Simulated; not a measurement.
## H2Te: single-point calculation

H2Te, computed with RKS wB97X-V/def2-TZVPPD.

The geometry is one partner of a complex, in the basis of both. The input adds 5 ghost centres (basis functions without nuclei or electrons, not drawn) at the places of a partner molecule, so the energy is that in the basis of the pair. The geometry comes from this level: PBE0-D4/def2-TZVP.

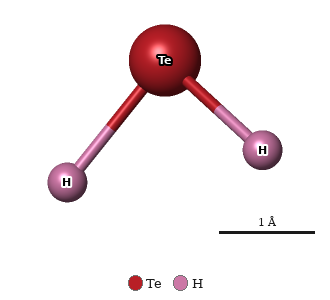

Figure 1. The structure (ball-and-stick view, seen at a tilt). Bond lengths as drawn: H–Te 1.66 Å.

### Input
```yaml
crystal:
  periodic: [false, false, false]
  atoms:
    - {symbol: Te, position_ang: [-0.303742, -0.400872, 2.907299]}
    - {symbol: H, position_ang: [0.154254, 1.101767, 2.384727]}
    - {symbol: H, position_ang: [0.499750, -1.096498, 1.638304]}
basis:
  gaussian:
    orbitals: "def2-TZVPPD.json"
    ghost_atoms:
      - {symbol: C, position_ang: [-0.070602, 0.079678, -1.385913]}
      - {symbol: H, position_ang: [0.831963, 0.568184, -1.018863]}
      - {symbol: H, position_ang: [-0.890847, 0.261725, -0.692251]}
      - {symbol: H, position_ang: [0.104128, -0.993167, -1.466014]}
      - {symbol: H, position_ang: [-0.325004, 0.479183, -2.367289]}
hamiltonian: {xc: {name: wB97X-V}}
```

Launch command:
```bash
dft run in.yaml --threads 4 --pin off --events-out ev --progress --plain --max-ram 9574MiB
```

### Output
```
Functional definition: wB97X-V
  name "wB97X-V"
  cite "Mardirossian & Head-Gordon, Phys. Chem. Chem. Phys. 16, 9904 (2014) doi:10.1039/C3CP54374A"
  cite "Becke, J. Chem. Phys. 107, 8554 (1997) doi:10.1063/1.475007"
  cite "Vydrov & Van Voorhis, J. Chem. Phys. 133, 244103 (2010) doi:10.1063/1.3521275"
  parameter omega = 0.3/bohr
  parameter cx = 0.167
  parameter cx1 = 0.603
  parameter cx2 = 1.194
  parameter css0 = 0.556
  parameter css1 = -0.257
  parameter cos0 = 1.219
  parameter cos1 = -1.850
  parameter b = 6.0
  parameter c = 0.01
  exchange = spin_sum(e_x_unif_sr(omega)*poly(b97_u_x, 1 - cx, cx1, cx2)) + cx*exact_x_sr(omega) + exact_x_lr(omega)
  correlation = spin_sum(e_c_pw_same_spin*poly(b97_u_same, css0, css1))
      + integral(e_c_pw_opposite_spin*poly(b97_u_opposite, cos0, cos1)) + vv10(b, c)
956 factors; their error is unknown
314 factors; integrals over basis functions are off by at most 6.1e-5 eV
mean field evaluation 1: about -7324.8533 eV, gradient 5.9e0 eV
mean field evaluation 2: about -7325.0294 eV, gradient 2.9e0 eV
mean field evaluation 4: about -7325.0534 eV, gradient 2.3e-1 eV
mean field evaluation 8: about -7325.1626 eV, gradient 8.6e-2 eV
mean field evaluation 16: about -7325.1626 eV, gradient 8.8e-6 eV
mean field -7325.16263383 eV, -269.1947616197 hartree, gradient 8.8e-6 eV, S^2 0.000000; 0 other end points of the search recorded, 0 dependent functions left out
reference -7325.16263191 eV, -269.1947615490 hartree; 13, 13 occupied and 185, 185 virtual orbitals, 956 factors
Total energy: -7325.16263191 eV, -269.1947615490 hartree
```

### Results in brief

| quantity | value |
| --- | --- |
| outcome | converged |
| total energy | −7325.1626 eV |
| SCF solution under orbital rotations | stable |
| hardware | 4 threads of Intel Xeon, 31 GiB of memory available, shared host |
| wall time | 1.9 s (CPU time 6.9 s) |
| peak memory | 0.48 GiB |
